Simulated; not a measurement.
# WO3 (Pm-3m): Hubbard U and Hund's J by constrained RPA, part 2 of 2

Wanted: the parameters of a Hubbard-Kanamori model for WO3 (Pm-3m).

Non-magnetic LDA, then constrained RPA, plane waves, PAW.

So far. Step 2 (LDA bands and orbital weights): The gap is indirect, with the least direct gap 1.05 eV higher. Step 3 (Constrained RPA: W t2g, bands c1 to c3, 4×4×4 mesh …): On the W t2g shell, screening brings the on-site interaction from 11.0 eV down to U = 2.03 eV.

## 4. Constrained RPA: W t2g + anion p, bands v9 to c3, 4×4×4 mesh, medium accuracy

Level of this step: constrained RPA on LDA, plane waves, PAW.

input.yaml reads:

```yaml
crystal:
  lattice:
    - [0.0, -3.80620475, 0.0]
    - [0.0, 0.0, 3.80620475]
    - [-3.80620475, 0.0, 0.0]
  atoms:
    - { symbol: W, position: [0.0, 0.0, 0.0] }
    - { symbol: O, position: [0.0, 0.0, 0.5] }
    - { symbol: O, position: [0.0, 0.5, 0.0] }
    - { symbol: O, position: [0.5, 0.0, 0.0] }
kpoints:
  mp_grid: { grid: [6, 6, 6] }
hamiltonian:
  xc: lda
scf:
  occupations: { method: gaussian, width: 0.08 }
  n_extra_bands: 19
  max_iter: 150
  lower_state_search: "off"
output:
  crpa:
    kmesh: [4, 4, 4]
    target_bands: [v9, c3]
    projections:
      - { species: W, l: d, shell: 5, orbitals: [dxz, dyz, dxy] }
      - { species: O, l: p, shell: 2 }
  local_orbitals:
    kmesh: [8, 8, 8]
    orbitals:
      - { species: W, l: d, shell: 5, orbitals: [dxz, dyz, dxy] }
      - { species: O, l: p, shell: 2 }
    window: { bands: [v9, c3] }
    seedname: lo
```

The run is started by

```sh
$ dft run input.yaml --threads 4 --pin off --max-ram 9216MiB --backend cpu --events-out ev --progress --plain --runs-dir out
```

Numbers of over 12 decimals in the logs are rounded to 6 here.

Output:

```text
[...]
Crystal: 4 atoms, lattice volume = 55.141 Å³
Basis set: ecut = 420 eV, 1045 PW (Γ)
Bands: 35, of which v1, the nominal top of the filled ones, is band 16 counted from 1 (15 counted from 0)
Symmetry: 48 space group operations
[...]
k-points: 20 of 216
[...]
SCF iter   1: F=—  HF=-11796.669797 eV  |F-HF|=—  |Δ(HF+E_count)|=         —  Δρ=1.96e-2  dr2=2.07e-1  ethr=1.77e-3  ⟨swp⟩=5.8  Hψ=3469  notcnv=0  defer=70
[...]
SCF iter   7: F=-11796.627436 eV  HF=-11796.627436 eV  |F-HF|=6.65e-9  |Δ(HF+E_count)|=   2.56e-7  Δρ=4.01e-6  dr2=1.30e-8  ethr=3.13e-10  ⟨swp⟩=7.5  Hψ=3313  notcnv=0
SCF 1 converged in 7 iterations: F = -11796.627436 eV  dr2 = 1.30e-8
[...]
cRPA screening: q 1/64
cRPA screening: q 2/64
cRPA screening: q 8/64 (q-point 3)
cRPA screening: q 11/64 (q-point 6)
cRPA screening: q 17/64 (q-point 7)
cRPA screening: q 29/64 (q-point 8)
cRPA screening: q 35/64 (q-point 11)
cRPA screening: q 38/64 (q-point 22)
cRPA screening: q 40/64 (q-point 23)
cRPA screening: q 46/64 (q-point 24)
cRPA screening: q 52/64 (q-point 27)
cRPA screening: q 58/64 (q-point 28)
cRPA screening: q 64/64 (q-point 43)
SCF converged after 7 iterations
Free energy (F): -11796.627436 eV
[...]
Internal energy: -11796.627436 eV  (E = F + TS)
E sigma→0 (E₀):  -11796.627436 eV
Entropy (-TS):   -0.000000 eV (-0.000 meV/atom)
Fermi energy:    5.979335 eV
[...]
--- Band table (eV; the first three rows and the last of 20) ---
  k-point 0: bands = [... 12 lower, 4.5331, 4.6637, 4.6637, 4.6637, 6.2346, 6.2346, 6.2346, 11.3520, ... 15 higher]
  k-point 1: bands = [... 12 lower, 3.9537, 4.4509, 4.6251, 4.6251, 6.2485, 7.4184, 7.4184, 11.3551, ... 15 higher]
  k-point 2: bands = [... 12 lower, 3.3889, 4.2969, 4.6337, 4.6337, 6.2766, 9.0306, 9.0306, 11.3614, ... 15 higher]
  k-point 19: bands = [... 12 lower, 0.2543, 5.7141, 5.7141, 5.7141, 11.1573, 11.1573, 11.1573, 14.4213, ... 15 higher]
[...]
χ-basis size per q: N_G = 192..211
[...]
Each shell's averages of U are screened by what lies outside the whole window alone: parameters of one model of all the shells.
    Site 0, 5D, 3 of 5 d orbitals (Wannier functions 1, 2, 3; wannier90's mr 2, 3, 5):
      screened: U = 6.7005 eV, U' = 5.6914 eV, J = 0.5064 eV
      screened, to within: U = 8.2e-3 eV, U' = 8.2e-3 eV, J = 7.4e-4 eV
      bare: V = 14.5959 eV, V' = 13.3152 eV, J = 0.6476 eV
    Site 1, 2P, 3 of 3 p orbitals (Wannier functions 4, 5, 6; wannier90's mr 1, 2, 3):
      screened: U = 8.4352 eV, U' = 6.8634 eV, J = 0.7079 eV
      screened, to within: U = 1.4e-2 eV, U' = 1.4e-2 eV, J = 9.7e-4 eV
      bare: V = 19.3744 eV, V' = 17.3534 eV, J = 0.8979 eV
    Site 2, 2P, 3 of 3 p orbitals (Wannier functions 7, 8, 9; wannier90's mr 1, 2, 3):
      screened: U = 8.4352 eV, U' = 6.8634 eV, J = 0.7079 eV
      screened, to within: U = 1.4e-2 eV, U' = 1.4e-2 eV, J = 9.7e-4 eV
      bare: V = 19.3744 eV, V' = 17.3534 eV, J = 0.8979 eV
    Site 3, 2P, 3 of 3 p orbitals (Wannier functions 10, 11, 12; wannier90's mr 1, 2, 3):
      screened: U = 8.4352 eV, U' = 6.8634 eV, J = 0.7079 eV
      screened, to within: U = 1.4e-2 eV, U' = 1.4e-2 eV, J = 9.7e-4 eV
      bare: V = 19.3744 eV, V' = 17.3534 eV, J = 0.8979 eV
[...]
```

Elapsed: 45 s, on 4 threads of Intel Xeon Platinum 8559C (Emerald Rapids), shared host; peak memory 0.65 GiB; 2.5 min of CPU time.

This step gave:

```
U                                                 : 6.700 eV
U prime (inter-orbital)                           : 5.691 eV
J                                                 : 0.5064 eV
bare V                                            : 14.60 eV
bare J                                            : 0.6476 eV
stated bound on U                                 : 0.008177 eV
U over bare V                                     : 0.4591
electrons in the window                           : 18
head of the constrained inverse dielectric matrix : 0.3555
least eigenvalue of the projection's overlap      : 0.5505
target functions                                  : 12
bands in the sums                                 : 38
r.m.s. miss of the model bands                    : 5.59e-4 eV
width of the target bands                         : 12.62 eV
weight of the projected orbitals in the window    : 0.9680
```

On the W t2g shell, screening brings the on-site interaction from 14.6 eV down to U = 6.70 eV.

Kanamori averages over each shell's functions. Crpa shells, by row:

```csv
site,element,shell,orbitals,U (eV),U' (eV),J (eV),bare V (eV),bare V' (eV),bare J (eV),bound on U (eV)
1,W,5D,3,6.7,5.691,0.5064,14.6,13.32,0.6476,0.008177
2,O,2P,3,8.435,6.863,0.7079,19.37,17.35,0.8979,0.01335
3,O,2P,3,8.435,6.863,0.7079,19.37,17.35,0.8979,0.01335
4,O,2P,3,8.435,6.863,0.7079,19.37,17.35,0.8979,0.01335
```

Projected local orbitals of the target window. The electronic bands at the labelled points (eV, zero at the Fermi level; v1 is the highest filled band, c1 the lowest empty one):

```csv
point,v4,v3,v2,v1,c1,c2,c3
Γ,-1.45,-1.32,-1.32,-1.32,0.26,0.26,0.26
X,-2.77,-1.76,-1.34,-1.34,0.31,3.79,3.79
M,-2.50,-2.21,-2.21,-0.28,3.81,3.81,5.15
Γ,-1.45,-1.32,-1.32,-1.32,0.26,0.26,0.26
R,-5.72,-0.27,-0.27,-0.27,5.18,5.18,5.18
X,-2.77,-1.76,-1.34,-1.34,0.31,3.79,3.79
jump to R,-5.72,-0.27,-0.27,-0.27,5.18,5.18,5.18
M,-2.50,-2.21,-2.21,-0.28,3.81,3.81,5.15
```

The same for Kohn-Sham, solved directly:

```csv
point,v4,v3,v2,v1,c1,c2,c3
Γ,-1.45,-1.32,-1.32,-1.32,0.26,0.26,0.26
X,-2.77,-1.76,-1.34,-1.34,0.31,3.79,3.79
M,-2.50,-2.21,-2.21,-0.28,3.81,3.81,5.15
Γ,-1.45,-1.32,-1.32,-1.32,0.26,0.26,0.26
R,-5.72,-0.27,-0.27,-0.27,5.18,5.18,5.18
X,-2.77,-1.76,-1.34,-1.34,0.31,3.79,3.79
R,-5.72,-0.27,-0.27,-0.27,5.18,5.18,5.18
M,-2.50,-2.21,-2.21,-0.28,3.81,3.81,5.15
```

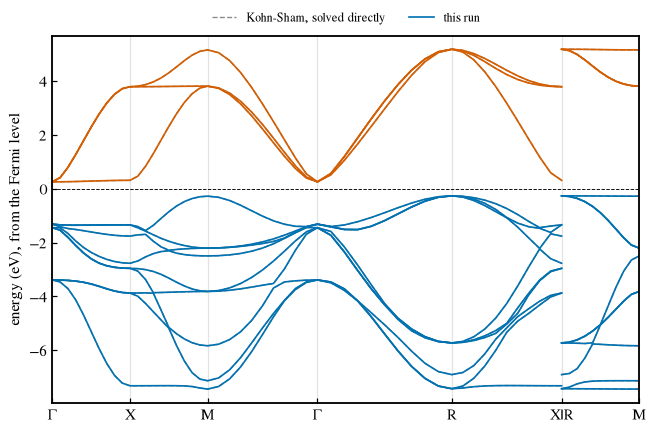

Electronic bands along the path; lines of filled and empty bands in two colours; dashed: Kohn-Sham, solved directly.

Onsite levels, by row:

```csv
orbital,level less Fermi level (eV)
W1 dxz,0.4503
W1 dyz,0.4503
W1 dxy,0.4503
O2 pz,-1.377
O2 px,-4.997
O2 py,-1.377
O3 pz,-4.997
O3 px,-1.377
O3 py,-1.377
O4 pz,-1.377
O4 px,-1.377
O4 py,-4.997
```

Largest distinct elements between sites. Hoppings, by row:

```csv
from,to,cell,distance (Å),t (eV)
W1 dxy,O4 px,0 0 0,1.903,1.861
O2 px,O2 px,0 0 1,3.806,1.186
O4 pz,O4 pz,-1 0 0,3.806,-0.3438
O2 px,O4 px,-1 0 1,2.691,0.1788
O3 py,O4 pz,0 1 0,2.691,-0.1184
O4 px,O3 px,1 -1 0,2.691,-0.1145
O4 py,O3 pz,0 0 0,2.691,-0.069
O2 px,O2 px,0 0 -2,7.612,0.0595
O2 py,O2 py,1 0 0,3.806,0.0494
W1 dyz,O3 py,0 -2 0,5.709,-0.0329
W1 dxz,W1 dxz,0 -1 1,5.383,-0.0314
W1 dyz,W1 dyz,0 0 -1,3.806,-0.0286
```

## 5. The windows together

Times are wall times on 4 threads of Intel Xeon Platinum 8559C (Emerald Rapids), shared host, good to a factor of about two.

```csv
target,bands,functions,width (eV),bare V (eV),U (eV),U′ (eV),J (eV),U/V,time
W t2g,c1–c3,3,4.92,11.01,2.03,1.45,0.26,0.18,11 s
W t2g + anion p,v9–c3,12,12.62,14.60,6.70,5.69,0.51,0.46,45 s
```

## 6. Summary of results

```yaml
w_t2g: U 2.03 eV, U′ 1.45 eV, J 0.26 eV, bare V 11.0 eV
w_t2g_anion_p: U 6.70 eV, U′ 5.69 eV, J 0.51 eV, bare V 14.6 eV
method: constrained RPA on non-magnetic LDA, 4×4×4 mesh, static; search for lower states off
```

For W t2g, screening cuts the on-site interaction from 11.01 eV to 2.03 eV (18 %), while J goes only from 0.36 eV to 0.26 eV: the monopole is screened far more than the multipoles. U − 2J differs from U′ by +0.06 eV, so the Kanamori relation holds well. U is 0.41 times the width of the target bands. With the window W t2g + anion p U becomes 6.70 eV and the bare V 14.60 eV, so U/V goes from 0.18 to 0.46. The window W t2g is empty, so it holds no transition to leave out and its U is the fully screened RPA value. The parent state is non-magnetic and the interaction static (zero frequency); U depends on the window and the orbitals, so it belongs to this model alone. Spin-orbit coupling, which is strong for atoms this heavy, is left out. A window that holds the anion p bands defines a model with explicit ligands; its U belongs to that model and is not the U of DFT+U.

[Paths, hosts, dates, memory and timing lines, banners, echoed tables and standing remarks are left out of the program output.]

[Logs are printed without paths, hosts, clocks, repeated set-up lines and the standing remarks that a program may print on its own settings, such as how far it seeks lower states.]

[Runs of the session that timed out or met a known fault of the program may be left out.]

[Hosts, paths, dates, database ids (printed as entryN), source tags and the programs' standing remarks are cut or masked in the printed files.]
